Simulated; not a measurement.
# Charge state −1 of F_Br in CsBr (Pm-3m), part 2 of 2

One charge state (−1) of a substitutional impurity in CsBr (Pm-3m), run in a cell of 54 host atoms with 1 Br taken out and 1 F put in.

Plane-wave PAW DFT, PBEsol and r2SCAN; relaxation and single points of a defect supercell at fixed charge in a uniform background.

So far: Starting point; Relaxation, PBEsol.

## Step 2: Relaxation, PBEsol (continued)

Level of this step: plane-wave PAW DFT, PBEsol; relaxation of all atoms of a defect supercell at fixed charge in a uniform background; PAW set soft_1.

Step by step:

```tsv
step	energy less that of the first step (eV)	largest force component (eV/Å)
1	0.0000	0.1873
2	-0.1340	0.0850
3	-0.1863	0.0388
4	-0.2010	0.0865
5	-0.2227	0.1101
6	-0.2550	0.1320
7	-0.3012	0.1035
8	-0.3336	0.0518
9	-0.3530	0.0475
10	-0.3684	0.0877
11	-0.3995	0.0963
12	-0.4207	0.1101
13	-0.4516	0.0376
14	-0.4776	0.0734
15	-0.4904	0.0476
16	-0.4967	0.0064
17	-0.4967	0.0064
18	-0.4969	0.0082
```

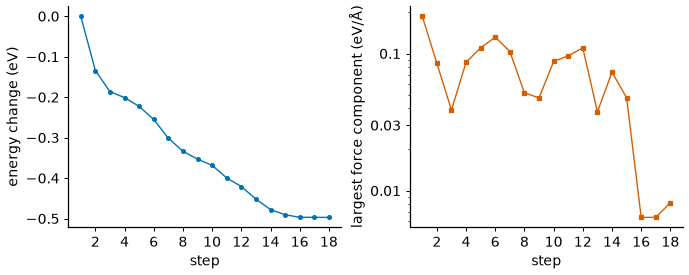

Energy and largest force along the relaxation.

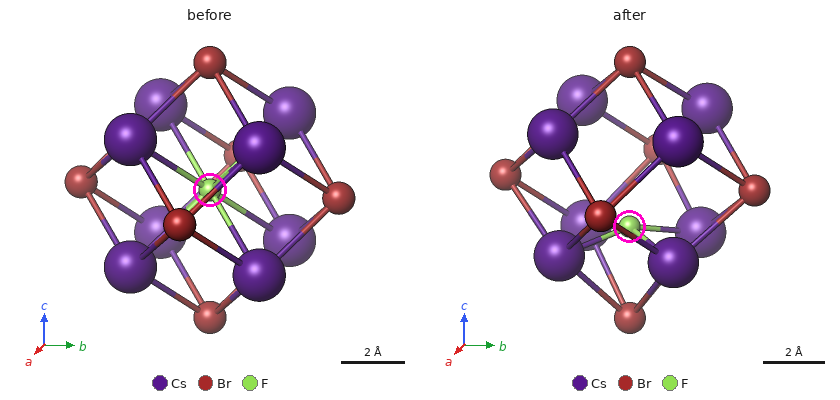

Before and after: the atoms that start within 5 Å of the centre. F28, which moves most, is ringed if it is among them.

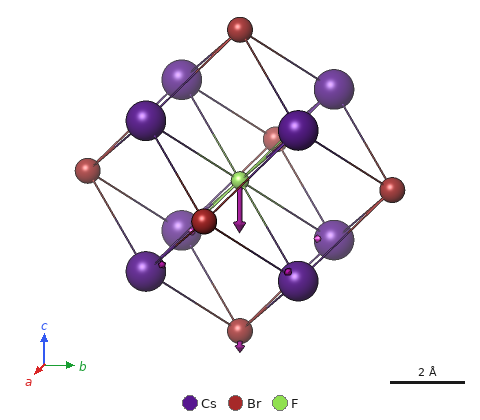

Displacements in the relaxation from the typed sites near the centre, scaled, the mean shift taken out; the longest in the cell stands for 1.47 Å.

The atoms that moved most (Å, from the sites as typed, ahead of the random displacement, the mean shift of all atoms taken out):

```tsv
atom	dx	dy	dz	length
F28	-0.023	-0.019	-1.472	1.473
Br26	-0.001	-0.001	-0.377	0.377
Cs51	-0.182	-0.183	0.069	0.267
Cs45	-0.173	0.167	0.052	0.246
Cs33	0.160	-0.171	0.049	0.239
Cs27	0.158	0.162	0.042	0.230
Cs53	0.027	0.026	0.066	0.076
Br54	0.031	0.030	0.047	0.064
```

The largest force component ends at 0.0082 eV/Å, within the tolerance of 0.02 eV/Å. The energy fell by 0.50 eV, counted from the randomly displaced start.

Neighbours of F28 at the end:

```tsv
atom	distance (Å)
Cs27	2.810
Cs45	2.827
Cs33	2.827
Cs51	2.831
Br26	3.147
Br10	4.492
Br22	4.497
Br34	4.533
Br46	4.537
```

## Step 3: Levels and charges at this geometry

Defect states can disperse in a cell of this size, so the energy is taken again at a 2×2×2 shifted mesh, on the relaxed structure. This run also reports how far each state near the gap is spread, and the spin density at the nuclei.

The sampling is now a 2×2×2 shifted mesh.

Contents of qm1_M1.point/input.yaml:

```yaml
crystal:
  checkpoint: "../qm1_M1.relax.run"
  host: checkpoint
total_charge: -1
basis:
  ecutwfc: 420
  xc_grid: 2
hamiltonian:
  xc: pbesol
  pseudopotentials: { kind: paw, paw: { folder: soft_1 }, xc_functional: pbe }
kpoints:
  mp_grid: { grid: [2, 2, 2], shift: [0.5, 0.5, 0.5] }
magnetization:
  spin_polarized: true
  initial_magnetization: 1
  spin_locking: { lock_magnetization: hard }
scf:
  occupations: { method: fermi_dirac, width: 0.01 }
  max_iter: 100
output:
  forces: true
  eigenvalues: true
  charged_corrections:
    epsilon: 2.98
    static_epsilon: 12.13
    defect_position: [0.5, 0.5, 0.5]
  eigenstates: { localisation: true }
  populations: true
  efg: {}
  band_densities: [{ bands: [v1, v1] }, { bands: [c1, c1] }]
  write_density: true
  write_potential: true
  volumetric_format: npy
checkpoint:
  read: "../qm1_M1.relax.run"
  write: "../qm1_M1.point.run"
  compress: false
  write_wavefunctions: false
  write_every: 100000
```

Started as:

```console
dft run input.yaml --threads 4 --pin off --max-ram 15073MiB --backend cpu --events-out ev --progress --plain --runs-dir out
```

Numbers of over 12 decimals in the logs are rounded to 6 here.

What it wrote:

```text
[...]
crystal.checkpoint: the structure is that of <dir>, a `relax` run, at its step 18: its result, under pbesol at a charge of -1 e; 54 atoms read, 0 with a starting moment; crystal.structure_sha256 for this input is
Cs: output.efg is read without spin–orbit coupling, which moves field gradients at and beside such atoms by some per cent and up to a factor of two; PAW files take it under magnetization.noncollinear and magnetization.spin_orbit
[...]
Crystal: 54 atoms, lattice volume = 2061.928 Å³
Basis set: ecut = 420 eV, 40339 PW (Γ), exchange–correlation on 180×180×180 points (8 copies of the dense FFT grid, shifted against one another)
Bands: 271, of which v1, the nominal top of the filled ones, is band 217 counted from 1 (216 counted from 0)
Symmetry: 1 space group operations
[...]
k-points: 4 of 8 (time reversal used)
[...]
Stability of the state it starts from, as read at its close in the collinear treatment: not read negative (Ritz values of 1 − χ₀K, real part plus size of imaginary part, from 1.1 to 1.4, by its mixing steps under no symmetry); [...]
Starting moments: Σ|m| = 1 μB on 54 of 54 sites; this step starts from the density that it was given
[...]
iter 1 solved again at ethr=2.42e-6 eV; its pass at ethr=3.10e-3 eV (dr2=1.05e-2 eV) is discarded
[...]
SCF iter   7: F=-222855.748746 eV  HF=-222855.748746 eV  |F-HF|=2.91e-10  |Δ(HF+E_count)|=   1.43e-8  Δρ=7.55e-8 (↑7.55e-8 ↓7.50e-8)  dr2=5.02e-10  dr2_m=4.05e-11  M=1.000 μB ∫|m|=1.024 μB  ethr=2.59e-12  ⟨swp⟩=8.4  Hψ=11600  notcnv=0
SCF 1 converged in 7 iterations: F = -222855.748746 eV  dr2 = 5.02e-10
[...]
SCF converged after 7 iterations
[...]
Magnetization: 1.0000 μB (217.0000 up, 216.0000 down)
Absolute magnetization: 1.0246 μB (∫|ρ↑−ρ↓|, with the PAW one-centre terms)
[...]
Per-site moments (μB) at R_I (Å): [(0.00407847, 1.506393), (0.00204258, 1.506581), (0.00224831, 1.513916), [... 51 left out ...]
Free energy (F): -222855.748746 eV
[...]
Internal energy: -222855.748746 eV  (E = F + TS)
E sigma→0 (E₀):  -222855.748746 eV
Fermi energy:    7.927649 (↑ 8.019769, ↓ 5.780508) eV
[...]
--- Forces (eV/Å), atoms counted from 1 ---
  atom   1  Cs    -0.00209844    -0.00198297     0.00070103
  atom   2  Br    -0.00002084     0.00001418    -0.00115163
  [... 24 atoms left out ...]
  atom  27  Cs     0.00373170    -0.00186824     0.00541644
  atom  28  F      0.00765851     0.00894823     0.00510477
  atom  29  Cs    -0.00071574    -0.00173588    -0.00507438
  atom  30  Br     0.00276449     0.00280010    -0.00137807
  [... 2 atoms left out ...]
  atom  33  Cs     0.00679830    -0.00409246    -0.00001002
  [... 1 atom left out ...]
  atom  35  Cs     0.00132163     0.00221519     0.00410326
  [... 9 atoms left out ...]
  atom  45  Cs    -0.00774866    -0.00228771    -0.00052139
  [... 1 atom left out ...]
  atom  47  Cs     0.00084274     0.00076994     0.00336094
  [... 3 atoms left out ...]
  atom  51  Cs    -0.00611005     0.00139629    -0.00560020
  [... 1 atom left out ...]
  atom  53  Cs    -0.00717397    -0.00605869    -0.00197887
  [... 1 atom left out ...]
  max |Σ_I F_I| component: 3.34e-6 eV/Å
--- PAW observables at the nuclei: V_zz in 10²¹ V/m², potentials from the cell's mean, atoms counted from 1 ---
  [... 52 lines on atoms farther from the defect left out ...]
  atom  27  Cs V_zz =    -6.778893   η = 0.0728   by run symmetry: allowed
            electrostatic potential = -9374.924890 V   contact ρ = 2042338.343416 e/Å³   contact ρ_s (e/Å³): all electrons +1.319778, valence +1.300049
  atom  28  F  V_zz =    -2.010628   η = 0.0242   by run symmetry: allowed
[...]
atom  29  Cs V_zz =    +2.013033   η = 0.4616   by run symmetry: allowed
[...]
atom  30  Br V_zz =    -2.206283   η = 0.0143   by run symmetry: allowed
[...]
atom  33  Cs V_zz =    -6.500473   η = 0.0785   by run symmetry: allowed
[...]
atom  35  Cs V_zz =    +1.995550   η = 0.4432   by run symmetry: allowed
[...]
atom  45  Cs V_zz =    -6.462816   η = 0.0765   by run symmetry: allowed
[...]
atom  47  Cs V_zz =    +1.977090   η = 0.4559   by run symmetry: allowed
[...]
atom  51  Cs V_zz =    -6.256943   η = 0.0670   by run symmetry: allowed
[...]
atom  53  Cs V_zz =    +1.853737   η = 0.4709   by run symmetry: allowed
[...]
--- Charged-cell corrections in eV (Makov–Payne, q = -1.000 e, ε = 2.980 of the electrons, 12.130 with the ions) ---
[...]
E_corr1          = +0.538583  (monopole, q²α_M/2εL)
  F Makov-Payne    = n/a  (the rows are of the electrons' constant alone; dft place-levels tells what screens the charge)
[...]
--- Band table (eV; the first three rows and the last of 8) ---
[...]
[... further k-points left out ...]
--- Löwdin populations: 54 sites ---
  site symbol       q [e]    m [muB]
     0     Cs      8.2633     0.0142
     1     Br      7.6718     0.0024
  [... 24 atoms left out ...]
    26     Cs      8.2459     0.0314
    27      F      7.7897     0.0082
    28     Cs      8.3136     0.0918
    29     Br      7.6757     0.0137
  [... 2 atoms left out ...]
    32     Cs      8.2470     0.0325
  [... 1 atom left out ...]
    34     Cs      8.3162     0.0947
  [... 9 atoms left out ...]
    44     Cs      8.2473     0.0330
  [... 1 atom left out ...]
    46     Cs      8.3164     0.0949
  [... 3 atoms left out ...]
    50     Cs      8.2492     0.0357
  [... 1 atom left out ...]
    52     Cs      8.3166     0.0949
  [... 1 atom left out ...]
  spilling = 0.006028 (of n_electrons = 433.000000)
--- Band densities, each state counted as filled ---
  window                                       electrons  max residual (eV)  cut levels
  bands: [v1, v1]                    1.000000 + 1.000000             4.1e-4           0
  bands: [c1, c1]                    1.000000 + 1.000000             2.6e-4           0
```

The job ended after 8.8 min (4 threads of Arm Neoverse V1, shared host; peak memory 10 GiB; 32 min of CPU time).

Under PBEsol at a 2×2×2 shifted mesh the largest force component on this structure is 0.01 eV/Å.

From eigenstates.tsv, first k-point; energies on the run's zero. The participation number counts the atoms that a state is spread over, of 54; bands count from 0.

```tsv
spin	band	energy (eV)	occupation	participation	largest share on	share
down	210	3.041	1.00	17.4	Br50	0.11
down	211	3.055	1.00	15.5	Br26	0.16
down	212	3.057	1.00	23.3	Br26	0.10
down	213	3.082	1.00	9.2	Br26	0.28
down	214	3.094	1.00	11.0	Br26	0.25
down	215	3.504	1.00	2.8	Br26	0.52
down	216	8.057	0.00	48.9	Cs53	0.04
down	217	8.271	0.00	44.0	Cs7	0.03
down	218	8.286	0.00	43.3	Cs5	0.04
down	219	8.574	0.00	37.7	Cs43	0.04
down	220	8.588	0.00	41.1	Cs35	0.05
up	211	3.052	1.00	15.7	Br26	0.16
up	212	3.055	1.00	23.5	Br26	0.09
up	213	3.079	1.00	9.0	Br26	0.28
up	214	3.092	1.00	10.8	Br26	0.25
up	215	3.483	1.00	2.7	Br26	0.53
up	216	7.797	1.00	16.8	F28	0.14
up	217	8.244	0.00	43.8	Cs53	0.03
up	218	8.257	0.00	45.9	Cs1	0.03
up	219	8.320	0.00	42.0	F28	0.06
up	220	8.546	0.00	38.7	Cs35	0.04
up	221	8.567	0.00	43.4	Cs3	0.04
```

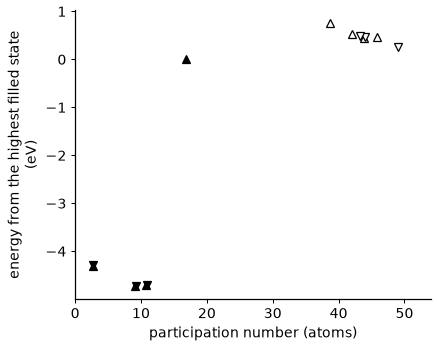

States next to the filling edge at the first k-point: energy against spread. Filled marks are occupied, open marks empty; triangles up and down are the spins.

Under PBEsol at the first k-point of a 2×2×2 shifted mesh, the highest filled state is spin up, spread over 17 of 54 atoms, and the lowest empty one, 0.26 eV above it, is spin down, spread over 49 of 54 atoms.

Löwdin populations of the atoms near the centre, and their excess over far atoms of the same element, which can also hold differences between inequivalent host sites (the log counts sites from 0):

```tsv
atom	distance from the centre (Å)	electrons	excess
F28	1.47	7.790	-
Cs51	3.42	8.249	-0.007
Cs45	3.44	8.247	-0.009
Cs33	3.46	8.247	-0.009
Cs27	3.47	8.246	-0.010
Cs47	3.72	8.316	0.061
Cs35	3.72	8.316	0.060
Cs29	3.72	8.314	0.058
```

The atoms' spheres hold 0.25 of the 1 μB, none over 0.03 μB.

Isotropic hyperfine couplings from the contact spin densities (Fermi contact term with core polarisation, no dipolar part), the largest:

```tsv
atom	isotope	distance from the centre (Å)	contact spin density (e/Å³)	A (MHz)
Cs53	133Cs	3.74	4.39	384.1
Cs47	133Cs	3.72	4.35	380.2
Cs35	133Cs	3.72	4.33	379.2
Cs29	133Cs	3.72	4.21	368.2
Br30	79Br	4.22	1.19	198.9
F28	19F	1.47	0.312	194.8
Br46	79Br	4.24	0.791	131.6
Br34	79Br	4.25	0.786	130.9
Cs51	133Cs	3.42	1.47	128.6
Br22	79Br	4.25	0.759	126.4
```

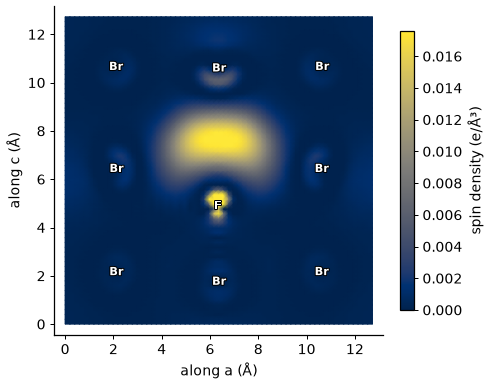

Spin density in the ac plane at fractional y = 0.500, through the centre, with atoms of Br and F within 0.45 Å of it.

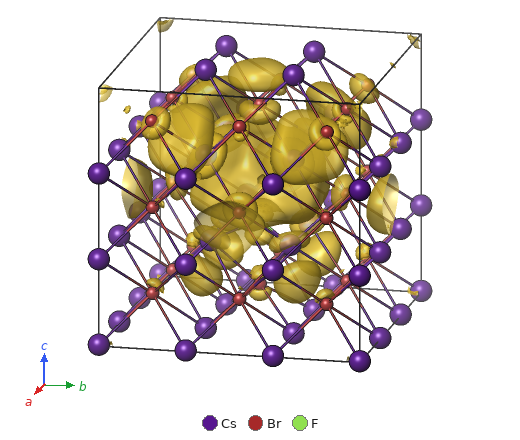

Surface of spin density = 6.0e-4 e/Å³, which holds about 70 % of the integral of its size.

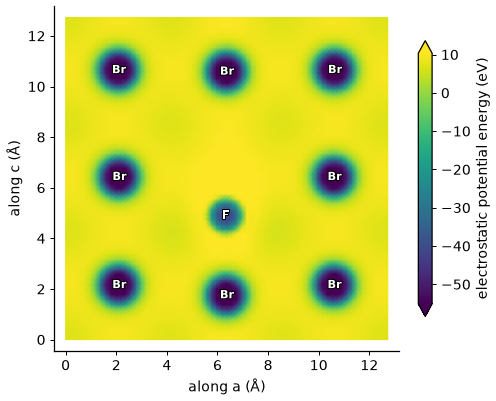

Electrostatic potential energy in the ac plane at fractional y = 0.500, through the centre, with atoms of Br and F within 0.45 Å of it. With pseudopotentials it is smooth inside the atoms' cores, unlike the true potential.

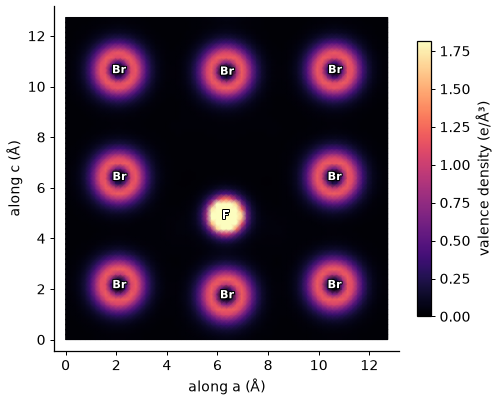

Valence density in the ac plane at fractional y = 0.500, through the centre, with atoms of Br and F within 0.45 Å of it. It is the smooth field of the valence electrons, not physical close to the nuclei.

## Step 4: Single point, r2SCAN

r2SCAN on the same structure is run to see how far the result rests on the functional, though not on the errors that semilocal functionals share; the sampling changes too, to one point at (¼, ¼, ¼), so differences hold both changes.

The sampling is now one point at (¼, ¼, ¼).

Contents of qm1_M1.r2scan/input.yaml:

```yaml
crystal:
  checkpoint: "../qm1_M1.relax.run"
  host: checkpoint
total_charge: -1
basis:
  ecutwfc: 500
  xc_grid: 2
hamiltonian:
  xc: r2scan
  pseudopotentials: { kind: paw, paw: { folder: soft_1 } }
kpoints:
  mp_grid: { grid: [1, 1, 1], shift: [0.25, 0.25, 0.25] }
magnetization:
  spin_polarized: true
  initial_magnetization: 1
  spin_locking: { lock_magnetization: hard }
scf:
  occupations: { method: fermi_dirac, width: 0.01 }
  max_iter: 100
output:
  forces: true
  eigenvalues: true
  charged_corrections:
    epsilon: 2.98
    static_epsilon: 12.13
    defect_position: [0.5, 0.5, 0.5]
checkpoint:
  write: "../qm1_M1.r2scan.run"
  compress: false
  write_wavefunctions: false
  write_every: 100000
```

What it wrote:

```text
[...]
Warning: This run holds its total moment fixed (magnetization.spin_locking.lock_magnetization: hard) and mixes its density by anderson or broyden (scf.mixing.algorithm, typed or taken by auto). [...]
[...]
Crystal: 54 atoms, lattice volume = 2061.928 Å³
Basis set: ecut = 500 eV, 52299 PW (Γ), exchange–correlation on 192×192×192 points (8 copies of the dense FFT grid, shifted against one another)
Bands: 271, of which v1, the nominal top of the filled ones, is band 217 counted from 1 (216 counted from 0)
Symmetry: 1 space group operations
[...]
k-points: 1
[...]
Starting moments: Σ|m| = 1 μB on 54 of 54 sites
[...]
atom   1  Cs    -0.00110395    -0.00174908    -0.00311136
  atom   2  Br     0.00510098     0.00490134     0.00915504
  [... 24 atoms left out ...]
  atom  27  Cs     0.00475187    -0.00302606     0.05314016
  atom  28  F      0.00043817     0.00337743    -0.14133103
  atom  29  Cs     0.06878847     0.06730913    -0.04217014
  atom  30  Br     0.00146432     0.00154210     0.13566241
  [... 2 atoms left out ...]
  atom  33  Cs     0.01219290    -0.00170180     0.05219477
  [... 1 atom left out ...]
  atom  35  Cs     0.06940451    -0.06445850    -0.03745339
  [... 9 atoms left out ...]
  atom  45  Cs    -0.00579095     0.00058503     0.05208933
  [... 1 atom left out ...]
  atom  47  Cs    -0.06553779     0.06843751    -0.03828808
  [... 3 atoms left out ...]
  atom  51  Cs    -0.00660853     0.00213082     0.04937696
  [... 1 atom left out ...]
  atom  53  Cs    -0.07168541    -0.07071586    -0.04312410
  [... 1 atom left out ...]
  max |Σ_I F_I| component: 3.76e-2 eV/Å
[...]
E_corr1          = +0.538583  (monopole, q²α_M/2εL)
[...]
--- Band table (eV) ---
[...]
[key lines of the parts left out:]
SCF converged after 16 iterations
Magnetization: 1.0000 μB (217.0000 up, 216.0000 down)
Free energy (F): -227046.807809 eV
Fermi energy:    8.401803 (↑ 8.403779, ↓ 5.994504) eV
```

Elapsed: 4.2 min, on 4 threads; peak memory 7.2 GiB; 17 min of CPU time.

Under r2SCAN at one point at (¼, ¼, ¼) the largest force component on this structure is 0.14 eV/Å, so it isn't at rest in these settings. Filled and empty levels lie 0.40 eV apart, against 0.26 eV under PBEsol at the same k-points.

The atoms' spheres hold 0.25 of the 1 μB, none over 0.04 μB.

From the caveats of place-levels on the PBEsol run of this state at a 2×2×2 shifted mesh, each cut to its opening words:

- charge −1 (1 μB): it parts from the run at its places by a charge that spreads by about 2.3 Å along one vector (2.2 Å or more is wide), by its potential at epsilon 2.98, taken [...]
- charge −1 (1 μB): a band-filling correction moves a carrier to the host's band edge, which changes its energy by -0.287 eV
- charge −1 (1 μB): its displacements don't fall off away from the defect: farther atoms stand 0.017 Å off the host's places

## Step 5: Summary of results

* charge: −1
* total moment: 1.00 μB, locked in the input
* energy gained in the first finished relaxation of this state as set up: 0.50 eV, from the randomly displaced start
* largest displacement from the ideal sites (PBEsol): 1.47 Å
* neighbours of F28 (PBEsol): Cs 2.81, Cs 2.83, Cs 2.83, Cs 2.83, Br 3.15, Br 4.49, Br 4.50, Br 4.53, Br 4.54 Å
* move of F28 off its site: 1.47 Å
* highest filled state at the first k-point: spin up, spread over 17 of 54 atoms
* lowest empty state at the first k-point: 0.26 eV above it, spin down, spread over 49 of 54 atoms

At charge −1 the cell relaxes by 0.50 eV from its start (a figure that depends in part on that start) in its first finished relaxation; after the last one (PBEsol) atoms stand up to 1.47 Å from the ideal sites; at the first k-point the highest filled state is spread over 17 of 54 atoms and the lowest empty one lies 0.26 eV above it. place-levels (PBEsol) holds charge −1 at 1 μB, and puts (0/−1) at 4.55 eV (with band filling) above the valence top, with a gap of 4.45 eV. The energy fell by 0.497 eV from the randomly displaced start; against the sites as typed, F28 ends farthest off, by 1.47 Å, once the mean shift is taken out. F28 ends 1.47 Å from where it was put, so the defect's name tells the start alone. Against a neutral run at the same places, place-levels reads the difference in charge as wide (2.30 Å where it is widest against the cell, wide from 2.20 Å); the carrier so read can be that of either run. Under PBEsol at a 2×2×2 shifted mesh, the place-levels run that reads this state adds a band-filling term of -0.29 eV, which it does where it finds carriers beyond a band edge of the host. Under PBEsol the spin or a carrier reads as spread out; as far as it is, those hyperfine couplings shrink as the cell grows and aren't those of a centre alone. Under r2SCAN at one point at (¼, ¼, ¼), the place-levels run that reads this state adds a band-filling term of -0.03 eV, which it does where it finds carriers beyond a band edge of the host. What this leaves open: PBEsol makes the gap too small and tends to spread out bound carriers; spin–orbit coupling, which can matter with heavy atoms, is left out.

[Logs are printed without paths, hosts, clocks, repeated set-up lines and the standing remarks that a program may print on its own settings, such as how far it seeks lower states.]

[Hosts, paths, dates, database ids (printed as entryN), source tags and the programs' standing remarks are cut or masked in the printed files.]

[A defect's name tells the site on which it was built; relaxed atoms can leave that site.]

[For some hosts the program warned that the k-mesh of the response run may be too coarse for force constants and the static dielectric constant; such warnings are not shown here.]
